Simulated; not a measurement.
# HfO2 (P2_1/c):H_i (bond centre, by O), thermodynamic levels from a 24-atom cell

Wanted: the transition levels of a hydrogen interstitial in HfO2 (P2_1/c), from a cell of 24 host atoms with 1 H put in.

Calculated with an electronic-structure code; place-levels on PBEsol runs: charge-transition levels and formation energies with image-charge correction and potential alignment at the atomic sites; PAW set soft_1.

## 1. Set-up

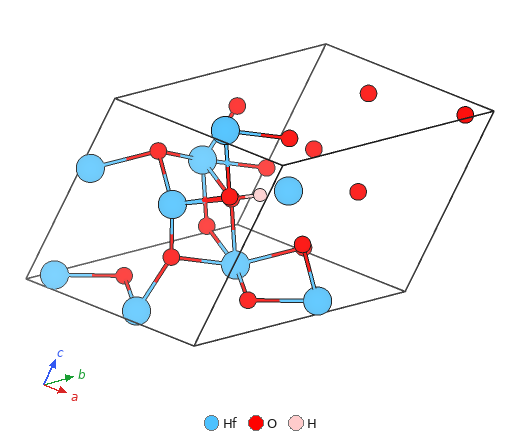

The cell as given, slightly off an axis (hafnium blue, oxygen red, hydrogen pink). Bonds to atoms that aren't drawn are left out. Some periodic images of atoms are drawn too.

The cell holds 25 atoms: 8 Hf, 16 O and 1 H. Its edges and angles: a = 7.389 Å, b = 6.692 Å, c = 7.265 Å, α = 63.8°, β = 65.4°, γ = 61.9°. It derives from HfO2 (space group P2_1/c). Nearest the centre at fractional (0.959, 0.197, 0.440): H25 at 0.00 Å, O14 at 1.07 Å, Hf5 at 1.07 Å, O9 at 2.16 Å, O11 at 2.19 Å, O18 at 2.28 Å, Hf8 at 2.65 Å, O19 at 2.71 Å.

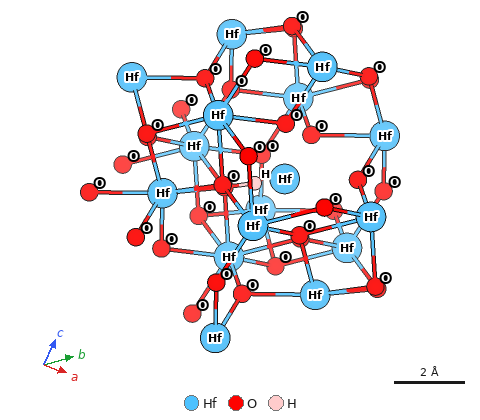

The atoms within 5 Å of the centre.

Screening for the image-charge correction: ε∞ = (5.04, 5.07, 4.75) along x, y and z, ε0 = principal values (14.94, 18.84, 20.97), from a response run on this crystal (DFPT, PBEsol) at that run's own cell.

The cell's shortest repeat is 6.7 Å.

## 2. Charge states

Levels follow from differences of total energies between charge states, each relaxed by itself.

Each atom starts 0.03 Å or so off its site in a random direction. Forces are taken at one point at (¼, ¼, ¼). The cell holds 1 electron more than the neutral one, with a uniform background that keeps it neutral on the whole.

The sampling was tested on the host first: at the k-points planned (1x1x1 shifted 0.25 0.25 0.25) its energy lies 0.008 eV an atom from the dense-mesh value, under the bound of 0.02 eV set for this test; that bounds the host's error, not the defect's.

One state's input; the others differ in charge, spin, start and seed, and in occupations where the table says so.

qm1.relax/input.yaml reads:

```yaml
crystal:
  lattice:
    - [-0.87817715, 5.17753054, 5.19733711]
    - [4.21788499, 0.0, 5.19568874]
    - [5.09606214, 5.17753054, -0.00164837]
  atoms:
    - { symbol: Hf, position: [0.44402726, 0.2641598, 0.01299482] }
    - { symbol: Hf, position: [0.94402726, 0.7641598, 0.51299482] }
    - { symbol: Hf, position: [0.01299482, 0.77881812, 0.94402726] }
    - { symbol: Hf, position: [0.51299482, 0.27881812, 0.44402726] }
    - { symbol: Hf, position: [0.05597274, 0.2358402, 0.48700518] }
    - { symbol: Hf, position: [0.55597274, 0.7358402, 0.98700518] }
    - { symbol: Hf, position: [0.48700518, 0.72118188, 0.55597274] }
    - { symbol: Hf, position: [0.98700518, 0.22118188, 0.05597274] }
    - { symbol: O, position: [0.13734335, 0.84267849, 0.60445325] }
    - { symbol: O, position: [0.63734335, 0.34267849, 0.10445325] }
    - { symbol: O, position: [0.10445325, 0.41552491, 0.13734335] }
    - { symbol: O, position: [0.60445325, 0.91552491, 0.63734335] }
    - { symbol: O, position: [0.36265665, 0.65732151, 0.89554675] }
    - { symbol: O, position: [0.86265665, 0.15732151, 0.39554675] }
    - { symbol: O, position: [0.39554675, 0.08447509, 0.36265665] }
    - { symbol: O, position: [0.89554675, 0.58447509, 0.86265665] }
    - { symbol: O, position: [0.30347664, 0.03730579, 0.03398928] }
    - { symbol: O, position: [0.80347664, 0.53730579, 0.53398928] }
    - { symbol: O, position: [0.03398928, 0.12522829, 0.80347664] }
    - { symbol: O, position: [0.53398928, 0.62522829, 0.30347664] }
    - { symbol: O, position: [0.19652336, 0.46269421, 0.46601072] }
    - { symbol: O, position: [0.69652336, 0.96269421, 0.96601072] }
    - { symbol: O, position: [0.46601072, 0.37477171, 0.69652336] }
    - { symbol: O, position: [0.96601072, 0.87477171, 0.19652336] }
  supercell: [1, 1, 1]
  defects:
    - { interstitial: { symbol: H, position: [0.959264, 0.197493, 0.44044] } }
total_charge: -1
basis:
  ecutwfc: 420
  xc_grid: 2
hamiltonian:
  xc: pbesol
  pseudopotentials: { kind: paw, paw: { folder: soft_1 }, xc_functional: pbe }
kpoints:
  mp_grid: { grid: [1, 1, 1], shift: [0.25, 0.25, 0.25] }
scf:
  occupations: { method: fixed }
  max_iter: 100
output:
  forces: true
  charged_corrections:
    epsilon: [[5.04, 0.0, 0.14], [0.0, 5.07, 0.0], [0.14, 0.0, 4.75]]
    static_epsilon: [[20.65, 0.0, 1.35], [0.0, 18.84, 0.0], [1.35, 0.0, 15.26]]
relax:
  f_tol: 0.03
  max_steps: 80
  random_displacement: { amplitude: 0.03, seed: 8300 }
checkpoint:
  write: "../qm1.relax.run"
  compress: false
  write_wavefunctions: true
  write_every: 100000
```

Command:

```sh
dft run input.yaml --threads 4 --pin off --max-ram 15073MiB --backend cpu --events-out ev --progress --plain --runs-dir out
```

The relaxed structure is kept and the sampling changed to a 2×2×2 shifted mesh.

The run of this state that the levels use, under PBEsol:

qm1.point/input.yaml reads:

```yaml
crystal:
  checkpoint: "../qm1.relax.run"
  host: checkpoint
total_charge: -1
basis:
  ecutwfc: 420
  xc_grid: 2
hamiltonian:
  xc: pbesol
  pseudopotentials: { kind: paw, paw: { folder: soft_1 }, xc_functional: pbe }
kpoints:
  mp_grid: { grid: [2, 2, 2], shift: [0.5, 0.5, 0.5] }
scf:
  occupations: { method: fermi_dirac, width: 0.01 }
  max_iter: 100
output:
  forces: true
  eigenvalues: true
  charged_corrections:
    epsilon: [[5.04, 0.0, 0.14], [0.0, 5.07, 0.0], [0.14, 0.0, 4.75]]
    static_epsilon: [[20.65, 0.0, 1.35], [0.0, 18.84, 0.0], [1.35, 0.0, 15.26]]
    defect_position: [0.959264, 0.197493, 0.44044]
  eigenstates: { localisation: true }
  populations: true
  band_densities: [{ bands: [v1, v1] }, { bands: [c1, c1] }]
  write_density: true
  write_potential: true
  volumetric_format: npy
checkpoint:
  read: "../qm1.relax.run"
  write: "../qm1.point.run"
  compress: false
  write_wavefunctions: false
  write_every: 100000
```

Relaxations under PBEsol at one point at (¼, ¼, ¼); times on 4 threads of Arm Neoverse V2, shared host:

```
charge  moment (μB)  occupations    outcome  steps  largest displacement against the far atoms (Å)  time
    −1            0        fixed  converged     20                                            1.71  40 s
     0            1        fixed  converged     24                                            2.15  87 s
    +1            0        fixed  converged     28                                            2.17  53 s
```

Single points under PBEsol at a 2×2×2 shifted mesh; times on 4 threads of Arm Neoverse V2, shared host:

```
charge  moment (μB)  occupations    outcome  time
    −1            0  fermi-dirac  converged  11 s
     0            1  fermi-dirac  converged  26 s
    +1            0  fermi-dirac  converged  11 s
```

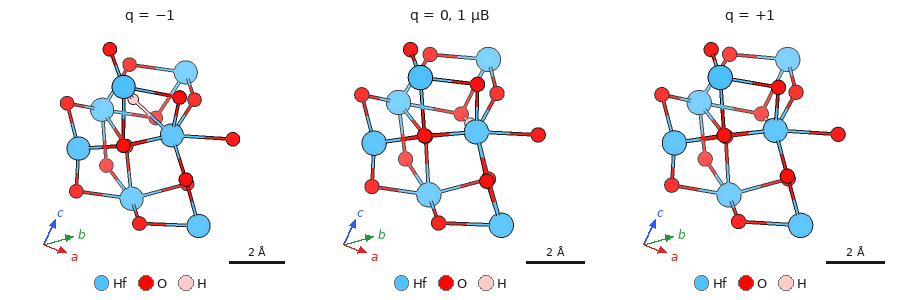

The structures near the centre after relaxation with PBEsol, by charge. H lies hidden behind other atoms in this view.

Distances (Å) from H25 to the nearest atoms after relaxation with PBEsol:

```
charge  moment (μB)       1.       2.      3.       4.      5.       6.
    −1            0  Hf 1.92  Hf 2.00  O 2.07   O 2.16  O 2.22   O 2.24
     0            1   O 1.00   O 1.87  O 2.15  Hf 2.35  O 2.39  Hf 2.60
    +1            0   O 0.99   O 1.92  O 2.17  Hf 2.37  O 2.38  Hf 2.60
```

## 3. Placing the levels, PBEsol, a 2×2×2 shifted mesh

A charged cell interacts with its images and the background, and its potential has another zero than the host's. place-levels removes the first by a point-charge model, screened by the static dielectric constant since the ions have relaxed around the charge, and the second by comparing potentials at atoms far from the defect.

The host is a run of the defect-free crystal in the same cutoffs, grids and k-points, so that basis and sampling errors cancel in part in the differences. Its band edges come from a run of the primitive cell that searches the zone for them. Chemical potentials are energies per atom of H (H2 molecule), run with the same functional and cutoff.

levels.point.yaml reads:

```yaml
host:
  run: host.point.run
  levels_from: { run: edges.point.run }
states: [qm1.point.run, q0_M1.point.run, qp1.point.run]
geometry_from:
  qm1.point.run: qm1.relax.run
  q0_M1.point.run: q0_M1.relax.run
  qp1.point.run: qp1.relax.run
  host.point.run: host.relax.run
chemical_potentials:
  H:
    energy: -15.609228
    dataset: "<sha256 of the dataset>"
epsilon:
  - [5.04, 0.0, 0.14]
  - [0.0, 5.07, 0.0]
  - [0.14, 0.0, 4.75]
static_epsilon:
  - [20.65, 0.0, 1.35]
  - [0.0, 18.84, 0.0]
  - [1.35, 0.0, 15.26]
vertical:
  - { from: qm1.point.run, to: qm1.point_neutral.run }
  - { from: qp1.point.run, to: qp1.point_neutral.run }
```

Command:

```sh
dft place-levels levels.point.yaml -- --threads 4 --pin off --max-ram 15073MiB
```

Numbers of over 12 decimals in the logs are rounded to 6 here.

Output:

```text
[... repeated set-up lines and file paths are left out, and long positions are rounded to six places ...]
(+1/0) 4.213 eV above the valence edge, in the conduction band; not on the lower envelope
(0/-1) 1.835 eV above the valence edge, 2.232 eV under the conduction edge; not on the lower envelope
(+1/-1) 3.024 eV above the valence edge, 1.043 eV under the conduction edge: charges between them are lowest nowhere
formation energy of charge +1: -1.829 eV with the Fermi level at the valence edge
formation energy of charge 0: +2.384 eV with the Fermi level at the valence edge
formation energy of charge -1: +4.219 eV with the Fermi level at the valence edge
vertical -1 to 0: no energy, since no alignment is typed
  the change from vertical[0].from (qm1.point.run) to vertical[0].to (qm1.point_neutral.run): by its potential at epsilon [[5.04, 0, 0.14], [0, 5.07, 0], [0.14, 0, 4.75]] it stands at 0.897 0.050 0.709, with an rms radius of about 1.9 Å (1.2 0.8 1.4 Å across [...]
vertical +1 to 0: no energy, since no alignment is typed
  the change from vertical[1].from (qp1.point.run) to vertical[1].to (qp1.point_neutral.run): by its potential at epsilon [[5.04, 0, 0.14], [0, 5.07, 0], [0.14, 0, 4.75]] it stands at 0.460 0.721 0.581, with an rms radius of about 3.9 Å (2.5 1.9 2.3 Å across [...]
  edges by pbesol of host.levels_from (edges.point.run), its mesh sampled to repeats of 30.58 Å (the valence edge +0.086 eV and the conduction edge -0.174 eV from those of the host's own run), gap 4.067 eV; the host is sampled to repeats of 14.53 Å
  the defect's cells are sampled to repeats of 14.53 Å, like sampling
  charge +1: -133838.7736 eV with its correction of +0.198 eV, at epsilon [[20.65, 0, 1.35], [0, 18.84, 0], [1.35, 0, 15.26]], aligned at sites: +0.0216 eV, mean over 11 atomic sites at or beyond 3.35 Å from the defect at [0.9593, 0.1975, 0.4404], with [...]
  charge 0: +0.000 eV for its dipole among its images, +0.000 omitted
  charge -1: -133806.8795 eV with its correction of +0.022 eV, at epsilon [[20.65, 0, 1.35], [0, 18.84, 0], [1.35, 0, 15.26]], aligned at sites: +0.1538 eV, mean over 11 atomic sites at or beyond 3.35 Å from the defect at [0.9593, 0.1975, 0.4404], with [...]
  of states[2] (qp1.point.run): it parts from the run at its places by a charge that spreads by about 2.5 Å along one vector (1.1 Å or more is wide), by its potential at epsilon [[5.04, 0, 0.14], [0, 5.07, 0], [0.14, 0, 4.75]], taken for that of held ions [...]
  of states[1] (q0_M1.point.run): its alignment with the host at atomic sites is doubtful: a part of the defect, H at [0.7363, 0.5250, 0.3254], stands 2.08 Å off the defect's place or the host's site by it, at or past 1.99 Å (0.6 of the 3.35 Å from which on [...]
  of states[0] (qm1.point.run): it parts from the run at its places by a charge that spreads by about 1.4 Å along one vector (1.1 Å or more is wide), by its potential at epsilon [[5.04, 0, 0.14], [0, 5.07, 0], [0.14, 0, 4.75]], taken for that of held ions [...]
  of vertical[0].from (qm1.point.run): it parts from the run at its places by a charge that spreads by about 1.4 Å along one vector (1.1 Å or more is wide), by its potential at epsilon [[5.04, 0, 0.14], [0, 5.07, 0], [0.14, 0, 4.75]], taken for that of held [...]
  of vertical[1].from (qp1.point.run): its displacements don't fall off away from the defect: farther atoms stand 0.03 Å off the host's places. [...]
  vertical[1].to (qp1.point_neutral.run): levels filled in part (TS 0.002 eV): its energy is of no whole electron's
  of vertical[1].to (qp1.point_neutral.run): its displacements don't fall off away from the defect: farther atoms stand 0.03 Å off the host's places. [...]
```

Run time: 0.23 s. Hardware: 4 threads of Arm Neoverse V2, shared host.

Under PBEsol the gap is 4.07 eV, (+1/0) 4.21 (outside the gap), (0/−1) 1.83 eV; the steps are inverted, so the lowest state changes at (+1/−1) 3.02 eV.

Levels between the charges placed, in eV above the valence top:

```
        gap (eV)  (+1/0)  (0/−1)
PBEsol      4.07    4.21    1.83
```

Corrections by state:

```
charge  moment (μB)  image terms and alignment (eV)  band filling (eV)                                  ε used  over the lowest of its charge, as the program ranks them, band filling apart (eV)
    +1          0.0                           0.198                  -  principal values (14.94, 18.84, 20.97)                                                                              0.000
     0          1.0                           0.000                  -                                       -                                                                              0.000
    −1          0.0                           0.022                  -  principal values (14.94, 18.84, 20.97)                                                                              0.000
```

The charged structures listed were also run neutral, and place-levels reads from each pair, by the potential or the spins, how wide the charge is by which they differ; that can be the carrier of either run.

```
charge  rms radius (Å)  spread where it is widest against the cell (Å)  wide from (Å)  reading
    +1             3.9                                            2.46           1.09     wide
    −1             1.9                                            1.35           1.09     wide
```

The neutral runs of these pairs need not share the spin of the lowest neutral state, and very wide values only mean spread over the cell.

From the program's caveats on the states, each cut to its opening words:

- charge +1: it parts from the run at its places by a charge that spreads by about 2.5 Å along one vector (1.1 Å or more is wide), by its potential at epsilon [[5.04, 0, [...]
- charge +1: its alignment with the host at atomic sites is doubtful: a part of the defect, H at [0.7385, 0.5298, 0.3144], stands 2.11 Å off the defect's place or the [...]
- charge +1: its alignment with the host at atomic sites is doubtful: the mean over the far sites moves by +0.1868 eV from their farther parts to their nearer, more than [...]
- charge +1: the far atoms show a dipole or second moment of the defect's charge, for which the correction takes or leaves out 0.093 eV: further moments aren't read, and [...]
- charge +1: its displacements don't fall off away from the defect: farther atoms stand 0.03 Å off the host's places
- charge 0 (1 μB): its alignment with the host at atomic sites is doubtful: a part of the defect, H at [0.7363, 0.5250, 0.3254], stands 2.08 Å off the defect's place or the [...]
- charge 0 (1 μB): its alignment with the host at atomic sites is doubtful: the mean over the far sites moves by +0.1701 eV from their farther parts to their nearer, more than [...]
- charge −1: it parts from the run at its places by a charge that spreads by about 1.4 Å along one vector (1.1 Å or more is wide), by its potential at epsilon [[5.04, 0, [...]
- charge −1: its alignment with the host at atomic sites is doubtful: the mean over the far sites moves by +0.0895 eV from their farther parts to their nearer, more than [...]

Chemical potentials of the elements' reference phases, run alike. Formation energy by charge state (elemental references; gap 4.07 eV):

```
charge  at valence top (eV)  at conduction bottom (eV)  correction included (eV)
    +1                -1.83                       2.24                      0.20
     0                 2.38                       2.38                      0.00
    −1                 4.22                       0.15                      0.02
```

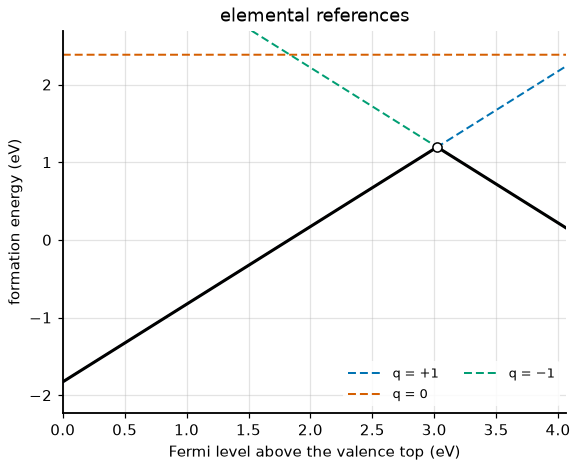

Formation energy against Fermi level; the thick line follows the lowest charge state and circles mark the transition levels.

## 4. The same at the relaxations' own k-points

The relaxations' own energies give the levels at their sampling, for comparison.

levels.relax_mesh.yaml reads:

```yaml
host:
  run: host.relax.run
  levels_from: { run: edges.relax.run }
states: [qm1.relax.run, q0_M1.relax.run, qp1.relax.run]
chemical_potentials:
  H:
    energy: -15.609228
    dataset: "<sha256 of the dataset>"
```

Command:

```sh
dft place-levels levels.relax_mesh.yaml -- --threads 4 --pin off --max-ram 15073MiB
```

Output:

```text
(+1/0) 4.250 eV above the valence edge, in the conduction band; not on the lower envelope
[...]
formation energy of charge +1: -1.875 eV with the Fermi level at the valence edge
formation energy of charge 0: +2.375 eV with the Fermi level at the valence edge
formation energy of charge -1: +4.220 eV with the Fermi level at the valence edge
  edges by pbesol of host.levels_from (edges.relax.run), its mesh sampled to repeats of 30.58 Å (the valence edge +0.088 eV and the conduction edge -0.575 eV from those of the host's own run), gap 4.067 eV; the host is sampled to repeats of 7.26 Å
[... the lines on each state left out ...]
```

The job ended after 0.1 s (4 threads).

Levels between neighbouring charges, in eV above the valence top:

```
                        gap (eV)  (+1/0)  (0/−1)
one point at (¼, ¼, ¼)      4.07    4.25    1.85
  a 2×2×2 shifted mesh      4.07    4.21    1.83
```

Going from one point at (¼, ¼, ¼) to a 2×2×2 shifted mesh moves the levels that carry no band-filling term by up to 0.04 eV and formation energies against the elements by up to 0.05 eV.

## 5. place-levels, PBEsol, k-mesh 1x1x1 Gamma

The energy is taken again at the zone centre alone, on the same structure.

qm1.s0/input.yaml reads:

```yaml
crystal:
  checkpoint: "../qm1.relax.run"
  host: checkpoint
total_charge: -1
basis:
  ecutwfc: 420
  xc_grid: 2
hamiltonian:
  xc: pbesol
  pseudopotentials: { kind: paw, paw: { folder: soft_1 }, xc_functional: pbe }
kpoints:
  mp_grid: { grid: [1, 1, 1] }
scf:
  occupations: { method: fermi_dirac, width: 0.01 }
  max_iter: 100
output:
  forces: true
  eigenvalues: true
  charged_corrections:
    epsilon: [[5.04, 0.0, 0.14], [0.0, 5.07, 0.0], [0.14, 0.0, 4.75]]
    static_epsilon: [[20.65, 0.0, 1.35], [0.0, 18.84, 0.0], [1.35, 0.0, 15.26]]
    defect_position: [0.959264, 0.197493, 0.44044]
checkpoint:
  read: "../qm1.relax.run"
  write: "../qm1.s0.run"
  compress: false
  write_wavefunctions: false
  write_every: 100000
```

Run time: 1.9 s. Hardware: 4 threads; peak memory 0.54 GiB; 5.7 s of CPU time.

levels.s0.yaml reads:

```yaml
host:
  run: host.s0.run
  levels_from: { run: edges.s0.run }
states: [qm1.s0.run, q0_M1.s0.run, qp1.s0.run]
geometry_from:
  qm1.s0.run: qm1.relax.run
  q0_M1.s0.run: q0_M1.relax.run
  qp1.s0.run: qp1.relax.run
  host.s0.run: host.relax.run
chemical_potentials:
  H:
    energy: -15.609228
    dataset: "<sha256 of the dataset>"
```

Command:

```sh
dft place-levels levels.s0.yaml -- --threads 4 --pin off --max-ram 15073MiB
```

Output:

```text
(+1/0) 4.439 eV above the valence edge (+4.473 eV without the band-filling correction), in the conduction band; not on the lower envelope
(0/-1) 1.548 eV above the valence edge (+1.514 eV without the band-filling correction), 2.519 eV under the conduction edge; not on the lower envelope
[...]
formation energy of charge +1: -1.909 eV with the Fermi level at the valence edge
formation energy of charge 0: +2.530 eV with the Fermi level at the valence edge
formation energy of charge -1: +4.078 eV with the Fermi level at the valence edge
  edges by pbesol of host.levels_from (edges.s0.run), its mesh sampled to repeats of 30.58 Å (the valence edge -0.023 eV and the conduction edge -0.354 eV from those of the host's own run), gap 4.067 eV; the host is sampled to repeats of 6.69 Å
[... the lines on each state left out ...]
```

The job ended after 0.15 s (4 threads).

Under PBEsol the gap is 4.07 eV, (+1/0) 4.44 (outside the gap) (with band filling), (0/−1) 1.55 (with band filling) eV; the steps are inverted, so the lowest state changes at (+1/−1) 2.99 eV.

[end of part 1 of 2]

[Logs are printed without paths, hosts, clocks, repeated set-up lines and the standing remarks that a program may print on its own settings, such as how far it seeks lower states.]

[Hosts, paths, dates, database ids (printed as entryN), source tags and the programs' standing remarks are cut or masked in the printed files.]

[Where a table of states has a column of steps, it counts the stored structures, which are thinned; the runs took as many ionic steps or more.]

[A defect's name tells the site on which it was built; relaxed atoms can leave that site.]

[For some hosts the program warned that the k-mesh of the response run may be too coarse for force constants and the static dielectric constant; such warnings are not shown here.]
